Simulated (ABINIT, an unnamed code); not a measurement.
## MoF6 (Im-3m): changed settings of a GW run in ABINIT

What do changed inputs do to GW on MoF6 (Im-3m)?

Program: ABINIT 10.8.3. Level of theory: LDA and many-body steps on it, plane waves. Results are calculated unless marked as measured.

## (1) Starting point

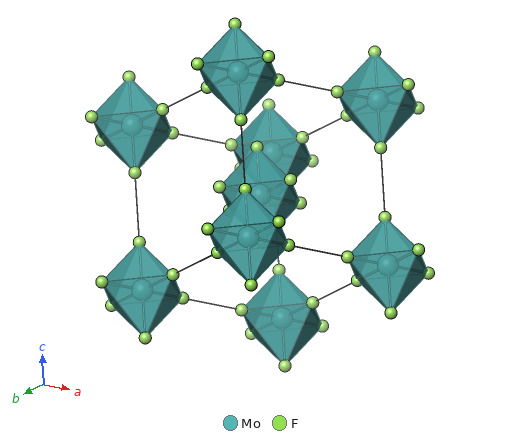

The cell as given, from a free direction (molybdenum teal, fluorine green). This picture shows the conventional cell, with its axes. Some periodic images of atoms are drawn too.

The cell and positions are those that the Materials Project relaxed with its own functionals (PBE, PBE+U or r2SCAN), kept fixed.

## (2) Screening, 2×2×2 mesh, 112 bands, screening to 114.3 eV

This step: ABINIT 10.8.3; RPA screening on LDA, plane waves, norm-conserving pseudopotentials.

The RPA dielectric matrix is built and inverted for each q.

Input file run.abi:

```
acell 3*1.0 Angstrom
rprim 
  -3.167343216100 3.167343216100 3.167343216100
  3.167343216100 -3.167343216100 3.167343216100
  3.167343216100 3.167343216100 -3.167343216100
ntypat 2
znucl 42 9
natom 7
typat 1 2 2 2 2 2 2
xred 
  0.000000000000 0.000000000000 0.000000000000
  0.710671220000 0.710671220000 0.000000000000
  0.289328780000 0.289328780000 0.000000000000
  0.000000000000 0.289328780000 0.289328780000
  0.000000000000 0.710671220000 0.710671220000
  0.710671220000 0.000000000000 0.710671220000
  0.289328780000 0.000000000000 0.289328780000
pp_dirpath "pseudos"
pseudos "Mo.upf, F.upf"
ecut 36
ngkpt 2 2 2
nshiftk 1
shiftk 0 0 0
kptopt 1
chksymbreak 0
istwfk *1
occopt 1
irdwfk 1
optdriver 3
nband 112
ecuteps 4.2
inclvkb 2
awtr 1
symchi 1
indata_prefix "in"
outdata_prefix "out"
tmpdata_prefix "tmp"
```

On the command line:

```bash
$ OMP_NUM_THREADS=1 mpirun -n 4 abinit run.abi > log
```

The log of the run:

```text
.Version 10.8.3 of ABINIT. v10.8.2 released Aug 2026.

 Symmetries : space group Im -3 m (#229); Bravais cI (body-center cubic)
[... echo of the input left out ...]
== DATASET  1 ==================================================================
-   mpi_nproc: 4, omp_nthreads: 1 (-1 if OMP is not activated)

--- !DatasetInfo
iteration_state: {dtset: 1, }
dimensions: {natom: 7, nkpt: 3, mband: 112, nsppol: 1, nspinor: 1, nspden: 1, mpw: 8992, }
cutoff_energies: {ecut:  36.0, pawecutdg:  -1.0, }
electrons: {nelect:   5.60000000E+01, charge:   0.00000000E+00, occopt:   1.00000000E+00, tsmear:   1.00000000E-02, }

 SCREENING: Calculation of the susceptibility and dielectric matrices

 Based on a program developped by R.W. Godby, V. Olevano, G. Onida, and L. Reining.
 Incorporated in ABINIT by V. Olevano, G.-M. Rignanese, and M. Torrent.
.Using double precision arithmetic ; gwpc =  8

[... cell and pseudopotentials left out ...]
--------------------------------------------------------------------------------

 ==== K-mesh for the wavefunctions ====
 Number of points in the irreducible wedge :     3
[... list of points left out ...]
 Together with 48 symmetry operations and time-reversal symmetry
 yields     8 points in the full Brillouin Zone.

 ==== Q-mesh for the screening function ====
 Number of points in the irreducible wedge :     3
[... list of points left out ...]
 Together with 48 symmetry operations and time-reversal symmetry
 yields     8 points in the full Brillouin Zone.

 setmesh: FFT mesh size selected  =    32x   32x   32
          total number of points  =        32768

 vcoul_init : cutoff-mode = AUXILIARY_FUNCTION
 q-points for optical limit:   1
     1)      0.000010    0.000020    0.000030

- screening: taking advantage of time-reversal symmetry
- Maximum band index for partially occupied states nbvw = 28
- Remaining bands to be divided among processors   nbcw = 84
- Number of bands treated by each node ~21

 Number of electrons calculated from density =   56.0000; Expected =   56.0000
 average of density, n =  0.065290
 r_s =    1.5406
 omega_plasma =   24.6478 [eV]

 calculating chi0 at frequencies [eV] :
  1    0.000000E+00    0.000000E+00
  2    0.000000E+00    2.464783E+01

--------------------------------------------------------------------------------
  q-point number  1        q = ( 0.000000, 0.000000, 0.000000) [r.l.u.]
--------------------------------------------------------------------------------
[... chi0 elements left out ...]
 For q-point:  0.000010 0.000020 0.000030
  dielectric constant =   1.9783
  dielectric constant without local fields =   2.8802

  Average fulfillment of the sum rule on Im[epsilon] for q-point    1 :     40.49  [%]
[... wings left out ...]
  q-point number  2        q = ( 0.500000, 0.000000, 0.000000) [r.l.u.]
--------------------------------------------------------------------------------
[... chi0 elements left out ...]
  Average fulfillment of the sum rule on Im[epsilon] for q-point    2 :     46.22  [%]

 [... 1 further q-points ...]
```

Wall time 34 s (4 MPI ranks of Arm Neoverse N1, shared host); peak memory 1 GiB; 2.3 min of CPU time.

This step gave:

```
ε∞ with local fields, on this mesh, along the program's q direction : 1.978
the same without local fields                                       : 2.880
plasma frequency                                                    : 24.65 eV
plane waves in the screening matrix                                 : 369
```

Local fields lower ε∞ by 31 %. On a Γ-centred mesh this coarse the value itself is usually too large, while a short band sum pulls it down.

## (3) Base

The self-energy is evaluated for the states that the input lists, and the levels follow from it, in one-shot runs by the linearised quasiparticle equation.

This step: G0W0 on LDA, plane waves, norm-conserving pseudopotentials.

Edit run.abi of step 2 so:

```diff
@@ -28,8 +28,17 @@
 irdwfk 1
-optdriver 3
+optdriver 4
 nband 112
+gwcalctyp 0
+ecutsigx 36
+symsigma 1
+nkptgw 2
+kptgw 
+  0.0000000000 0.0000000000 0.0000000000
+  0.5000000000 0.0000000000 0.0000000000
+bdgw 
+  26 31
+  27 30
 ecuteps 4.2
-inclvkb 2
-awtr 1
-symchi 1
+irdscr 1
+ppmodel 1
 indata_prefix "in"
```

The log of the run:

```text
.Version 10.8.3 of ABINIT. v10.8.2 released Aug 2026.

 Symmetries : space group Im -3 m (#229); Bravais cI (body-center cubic)
[... echo of the input left out ...]
== DATASET  1 ==================================================================
-   mpi_nproc: 4, omp_nthreads: 1 (-1 if OMP is not activated)

--- !DatasetInfo
iteration_state: {dtset: 1, }
dimensions: {natom: 7, nkpt: 3, mband: 112, nsppol: 1, nspinor: 1, nspden: 1, mpw: 8992, }
cutoff_energies: {ecut:  36.0, pawecutdg:  -1.0, }
electrons: {nelect:   5.60000000E+01, charge:   0.00000000E+00, occopt:   1.00000000E+00, tsmear:   1.00000000E-02, }

 SIGMA: Calculation of the GW corrections

 Based on a program developped by R.W. Godby, V. Olevano, G. Onida, and L. Reining.
 Incorporated in ABINIT by V. Olevano, G.-M. Rignanese, and M. Torrent.
.Using double precision arithmetic ; gwpc =  8

[... cell and pseudopotentials left out ...]
--------------------------------------------------------------------------------

 ==== K-mesh for the wavefunctions ====
 Number of points in the irreducible wedge :     3
[... list of points left out ...]
 Together with 48 symmetry operations and time-reversal symmetry
 yields     8 points in the full Brillouin Zone.

 ==== Q-mesh for screening function ====
 Number of points in the irreducible wedge :     3
[... list of points left out ...]
 Together with 48 symmetry operations and time-reversal symmetry
 yields     8 points in the full Brillouin Zone.

 vcoul_init : cutoff-mode = AUXILIARY_FUNCTION
 q-points for optical limit:   1
     1)      0.000010    0.000020    0.000030
 setmesh: FFT mesh size selected  =    45x   45x   45
          total number of points  =        91125

 Number of electrons calculated from density =   56.0000; Expected =   56.0000
 average of density, n =  0.065290
 r_s =    1.5406
 omega_plasma =   24.6478 [eV]

 === KS Band Gaps ===
  >>>> For spin  1
   Minimum direct gap =   4.3739 [eV], located at k-point      :   0.5000  0.0000  0.0000
   Fundamental gap    =   4.2937 [eV], Top of valence bands at :   0.0000  0.0000  0.0000
                                       Bottom of conduction at :   0.5000  0.0000  0.0000
 SIGMA fundamental parameters:
 PLASMON POLE MODEL  1
 number of plane-waves for SigmaX                 8781
 number of plane-waves for SigmaC and W            369
 number of plane-waves for wavefunctions          8781
 number of bands                                   112
 number of independent spin polarizations            1
 number of spinorial components                      1
 number of k-points in IBZ                           3
 number of q-points in IBZ                           3
 number of symmetry operations                      48
 number of k-points in BZ                            8
 number of q-points in BZ                            8
 number of frequencies for dSigma/dE                 9
 frequency step for dSigma/dE [eV]                0.25
 number of omega for Sigma on real axis              0
 max omega for Sigma on real axis  [eV]           0.00
 zcut for avoiding poles [eV]                     0.10

 EPSILON^-1 parameters (SCR file):
 dimension of the eps^-1 matrix on file            369
 dimension of the eps^-1 matrix used               369
 number of plane-waves for wavefunctions          8781
 number of bands                                   112
 number of q-points in IBZ                           3
 number of frequencies                               2
 number of real frequencies                          1
 number of imag frequencies                          1

 matrix elements of self-energy operator (all in [eV])

 Perturbative Calculation

--- !SelfEnergy_ee
iteration_state: {dtset: 1, }
kpoint     : [   0.000,    0.000,    0.000, ]
spin       : 1
KS_gap     :    4.409
QP_gap     :    8.907
Delta_QP_KS:    4.498
data: !SigmaeeData |
     Band     E0 <VxcDFT>   SigX SigC(E0)      Z dSigC/dE  Sig(E)    E-E0       E
       26  -4.388 -22.745 -29.804   5.409   0.775  -0.290 -24.024  -1.279  -5.667
       27  -4.388 -22.745 -29.804   5.409   0.775  -0.290 -24.024  -1.279  -5.667
       28  -4.388 -22.745 -29.804   5.409   0.775  -0.290 -24.024  -1.279  -5.667
       29   0.022 -20.820 -15.337  -1.645   0.838  -0.193 -17.602   3.219   3.240
       30   0.022 -20.820 -15.337  -1.645   0.838  -0.193 -17.602   3.219   3.240
       31   0.022 -20.820 -15.337  -1.645   0.838  -0.193 -17.602   3.219   3.240

--- !SelfEnergy_ee
iteration_state: {dtset: 1, }
kpoint     : [   0.500,    0.000,    0.000, ]
spin       : 1
KS_gap     :    4.374
QP_gap     :    8.857
Delta_QP_KS:    4.483
data: !SigmaeeData |
     Band     E0 <VxcDFT>   SigX SigC(E0)      Z dSigC/dE  Sig(E)    E-E0       E
       27  -4.486 -22.514 -29.573   5.387   0.775  -0.290 -23.810  -1.296  -5.782
       28  -4.468 -22.582 -29.653   5.403   0.775  -0.290 -23.875  -1.292  -5.760
       29  -0.094 -20.416 -14.915  -1.704   0.840  -0.190 -17.225   3.190   3.096
       30  -0.093 -20.407 -14.915  -1.704   0.840  -0.190 -17.224   3.183   3.089

== END DATASET(S) ==============================================================
================================================================================

 -outvars: echo values of variables after computation  --------
           etotal      0.0000000000E+00
            nband         112
             nkpt           3
          spgroup         229
 [... the other variables as echoed above ...]

 Calculation completed.
```

Elapsed: 18 s, on 4 MPI ranks; peak memory 0.88 GiB; 71 s of CPU time.

This step gave:

- G0W0 gap on the points computed: 8.756 eV
- starting gap on the mesh: 4.294 eV
- k of the valence top: 0, 0, 0
- k of the conduction bottom: 0.5, 0, 0
- Z at the valence top: 0.775
- Z at the conduction bottom: 0.84
- least direct G0W0 gap on the computed points: 8.849 eV

The gap on the mesh goes from 4.29 eV to 8.76 eV, a correction of +4.46 eV.

## (4) Exchange cutoff

Edit run.abi of step 3 so:

```diff
@@ -31,3 +31,3 @@
 gwcalctyp 0
-ecutsigx 36
+ecutsigx 72
 symsigma 1
```

The log of the run:

```text
.Version 10.8.3 of ABINIT. v10.8.2 released Aug 2026.

 Symmetries : space group Im -3 m (#229); Bravais cI (body-center cubic)
[... echo of the input left out ...]
== DATASET  1 ==================================================================
-   mpi_nproc: 4, omp_nthreads: 1 (-1 if OMP is not activated)

--- !DatasetInfo
iteration_state: {dtset: 1, }
dimensions: {natom: 7, nkpt: 3, mband: 112, nsppol: 1, nspinor: 1, nspden: 1, mpw: 8992, }
cutoff_energies: {ecut:  36.0, pawecutdg:  -1.0, }
electrons: {nelect:   5.60000000E+01, charge:   0.00000000E+00, occopt:   1.00000000E+00, tsmear:   1.00000000E-02, }

 SIGMA: Calculation of the GW corrections

 Based on a program developped by R.W. Godby, V. Olevano, G. Onida, and L. Reining.
 Incorporated in ABINIT by V. Olevano, G.-M. Rignanese, and M. Torrent.
.Using double precision arithmetic ; gwpc =  8

[... cell and pseudopotentials left out ...]
--------------------------------------------------------------------------------

 ==== K-mesh for the wavefunctions ====
 Number of points in the irreducible wedge :     3
[... list of points left out ...]
 Together with 48 symmetry operations and time-reversal symmetry
 yields     8 points in the full Brillouin Zone.

 ==== Q-mesh for screening function ====
 Number of points in the irreducible wedge :     3
[... list of points left out ...]
 Together with 48 symmetry operations and time-reversal symmetry
 yields     8 points in the full Brillouin Zone.

 vcoul_init : cutoff-mode = AUXILIARY_FUNCTION
 q-points for optical limit:   1
     1)      0.000010    0.000020    0.000030
 setmesh: FFT mesh size selected  =    60x   60x   60
          total number of points  =       216000

 Number of electrons calculated from density =   56.0000; Expected =   56.0000
[...]
number of omega for Sigma on real axis              0
 max omega for Sigma on real axis  [eV]           0.00
 zcut for avoiding poles [eV]                     0.10

 EPSILON^-1 parameters (SCR file):
 dimension of the eps^-1 matrix on file            369
 dimension of the eps^-1 matrix used               369
 number of plane-waves for wavefunctions          8781
 number of bands                                   112
 number of q-points in IBZ                           3
 number of frequencies                               2
 number of real frequencies                          1
 number of imag frequencies                          1

 matrix elements of self-energy operator (all in [eV])

 Perturbative Calculation

--- !SelfEnergy_ee
iteration_state: {dtset: 1, }
kpoint     : [   0.000,    0.000,    0.000, ]
spin       : 1
KS_gap     :    4.409
QP_gap     :    8.911
Delta_QP_KS:    4.502
data: !SigmaeeData |
     Band     E0 <VxcDFT>   SigX SigC(E0)      Z dSigC/dE  Sig(E)    E-E0       E
       26  -4.388 -22.745 -29.814   5.409   0.775  -0.290 -24.032  -1.287  -5.675
       27  -4.388 -22.745 -29.814   5.409   0.775  -0.290 -24.032  -1.287  -5.675
       28  -4.388 -22.745 -29.814   5.409   0.775  -0.290 -24.032  -1.287  -5.675
[...]
--- !SelfEnergy_ee
iteration_state: {dtset: 1, }
kpoint     : [   0.500,    0.000,    0.000, ]
spin       : 1
KS_gap     :    4.374
QP_gap     :    8.861
Delta_QP_KS:    4.487
data: !SigmaeeData |
     Band     E0 <VxcDFT>   SigX SigC(E0)      Z dSigC/dE  Sig(E)    E-E0       E
[...]
29  -0.094 -20.416 -14.919  -1.704   0.840  -0.190 -17.229   3.187   3.093
       30  -0.093 -20.407 -14.919  -1.704   0.840  -0.190 -17.227   3.179   3.086

== END DATASET(S) ==============================================================
================================================================================

 -outvars: echo values of variables after computation  --------
           etotal      0.0000000000E+00
            nband         112
             nkpt           3
          spgroup         229
 [... the other variables as echoed above ...]

 Calculation completed.
```

Elapsed: 20 s, on 4 MPI ranks; peak memory 1.6 GiB.

This step gave:

| Item | Value |
| --- | --- |
| G0W0 gap on the points computed | 8.761 eV |
| starting gap on the mesh | 4.294 eV |
| k of the valence top | 0, 0, 0 |
| k of the conduction bottom | 0.5, 0, 0 |
| Z at the valence top | 0.775 |
| Z at the conduction bottom | 0.84 |
| least direct G0W0 gap on the computed points | 8.854 eV |

## (5) Unknown plasmon-pole model

Edit run.abi of step 4 so:

```diff
@@ -31,3 +31,3 @@
 gwcalctyp 0
-ecutsigx 72
+ecutsigx 36
 symsigma 1
@@ -42,3 +42,3 @@
 irdscr 1
-ppmodel 1
+ppmodel 7
 indata_prefix "in"
```

The log of the run:

```text
.Version 10.8.3 of ABINIT. v10.8.2 released Aug 2026.

 Symmetries : space group Im -3 m (#229); Bravais cI (body-center cubic)
================================================================================
 Values of the parameters that define the memory need of the present run
     intxc =       0    ionmov =       0      iscf =       7    lmnmax =       6
     lnmax =       6     mgfft =      60  mpssoang =       3    mqgrid =    3001
     natom =       7  nloc_mem =       1    nspden =       1   nspinor =       1
    nsppol =       1      nsym =      48    n1xccc =    2501    ntypat =       2
    occopt =       1   xclevel =       1
-    mband =         112        mffmem =           1         mkmem =           1
       mpw =        8992          nfft =      216000          nkpt =           3
================================================================================
  Rough estimation (10% accuracy) of disk space for files :
================================================================================

--------------------------------------------------------------------------------
------------- Echo of variables that govern the present computation ------------
--------------------------------------------------------------------------------
 -outvars: echo values of preprocessed input variables --------
            acell      1.8897261259E+00  1.8897261259E+00  1.8897261259E+00 Bohr

             bdgw          26      31      27      30
      chksymbreak           0
             ecut      3.60000000E+01 Hartree
          ecuteps      4.20000000E+00 Hartree
         ecutsigx      3.60000000E+01 Hartree
          ecutwfn      3.60000000E+01 Hartree
-          fftalg         312
           irdscr           1
           irdwfk           1

[...]
pspatm : epsatm=   15.87300509
         --- l  ekb(1:nproj) -->
[...]
pspatm: atomic psp has been read  and splines computed

- F Generated using ONCVPSP code by D. R. Hamann
-  9.00000   7.00000  201202                  znucl, zion, pspdat
12 -1012 2 -1 824                             pspcod,pspxc,lmax,lloc,mmax
     nproj     2     2     1
  pspatm : epsatm=    4.94580260
         --- l  ekb(1:nproj) -->
             0    6.487052    1.061847
             1   -4.029087   -1.312559
             2   -2.364936
 pspatm: atomic psp has been read  and splines computed

   2.55067796E+03                                ecore*ucvol(ha*bohr**3)
--------------------------------------------------------------------------------

 ==== K-mesh for the wavefunctions ====
 Number of points in the irreducible wedge :     3
 Reduced coordinates and weights :

     1)     0.00000000E+00  0.00000000E+00  0.00000000E+00       0.12500
     2)     5.00000000E-01  0.00000000E+00  0.00000000E+00       0.75000
     3)     5.00000000E-01  5.00000000E-01  5.00000000E-01       0.12500

 Together with 48 symmetry operations and time-reversal symmetry
 yields     8 points in the full Brillouin Zone.

 ==== Q-mesh for screening function ====
 Number of points in the irreducible wedge :     3
 Reduced coordinates and weights :

     1)     0.00000000E+00  0.00000000E+00  0.00000000E+00       0.12500
     2)     5.00000000E-01  0.00000000E+00  0.00000000E+00       0.75000
     3)     5.00000000E-01  5.00000000E-01  5.00000000E-01       0.12500

 Together with 48 symmetry operations and time-reversal symmetry
 yields     8 points in the full Brillouin Zone.

 vcoul_init : cutoff-mode = AUXILIARY_FUNCTION
 q-points for optical limit:   1
     1)      0.000010    0.000020    0.000030
 setmesh: FFT mesh size selected  =    45x   45x   45
          total number of points  =        91125

 Number of electrons calculated from density =   56.0000; Expected =   56.0000
 average of density, n =  0.065290
 r_s =    1.5406
 omega_plasma =   24.6478 [eV]

--- !BUG
message: |
    Wrong ppm%model: 7

--- !BUG
message: |
    Wrong ppm%model: 7

--- from the log ---
Wrong ppm%model: 7
```

It took 4.5 s on 4 MPI ranks; peak memory 0.35 GiB.

The run stopped with an error after 4.5 s.

The program's words: Wrong ppm%model: 7

The fault put into this input: unknown plasmon-pole model.

## (6) Side by side

Times are wall times on 4 MPI ranks of Arm Neoverse N1, shared host, good to a factor of about two. A run's time includes the screening step that it read.

```tsv
run	mesh	bands	screening cutoff (eV)	DFT gap (eV)	gap on the mesh (eV)	direct (eV)	ε∞ used	time
base	2×2×2	112	114.3	4.294	8.756	8.849	1.98	52 s
exchange cutoff	2×2×2	112	114.3	4.294	8.761	8.854	1.98	54 s
```

## (7) Outcome

```
base            : 8.756 eV
exchange cutoff : 8.761 eV
known limits    : not at the basis limit; no spin-orbit coupling; coarse k mesh
```

Exchange cutoff: +0.005 eV against base (keys changed: ecutsigx). Bands and cutoff are finite, so the gap is not at the basis limit. The miss can reach some tenths of an eV and take either sign; the mesh is an error of its own. In the G0W0 runs levels were corrected at 2 k points alone, so a gap called «on the mesh» is the least over those, and an edge elsewhere would be missed. The 2×2×2 mesh is coarse for this cell, which bears on the long-range parts of exchange and screening. The many-body steps are scalar-relativistic: spin-orbit coupling is not in them.

[Paths, hosts, dates, memory and timing lines, banners, echoed tables and standing remarks are left out of the program output.]

[Logs are printed without paths, hosts, clocks, repeated set-up lines and the standing remarks that a program may print on its own settings, such as how far it seeks lower states.]

[Runs of the session that timed out or met a known fault of the program may be left out.]

[Hosts, paths, dates, database ids (printed as entryN), source tags and the programs' standing remarks are cut or masked in the printed files.]

[G0W0 gaps are taken among the corrected bands and points alone; a level outside them can change the order at an edge.]

[Where the unnamed code stands beside ABINIT at settings called matched, ABINIT's density can come from a denser mesh and the files from another edition; pairs whose starting gaps differed by over 0.03 eV were left out, so agreement reads better than it is.]
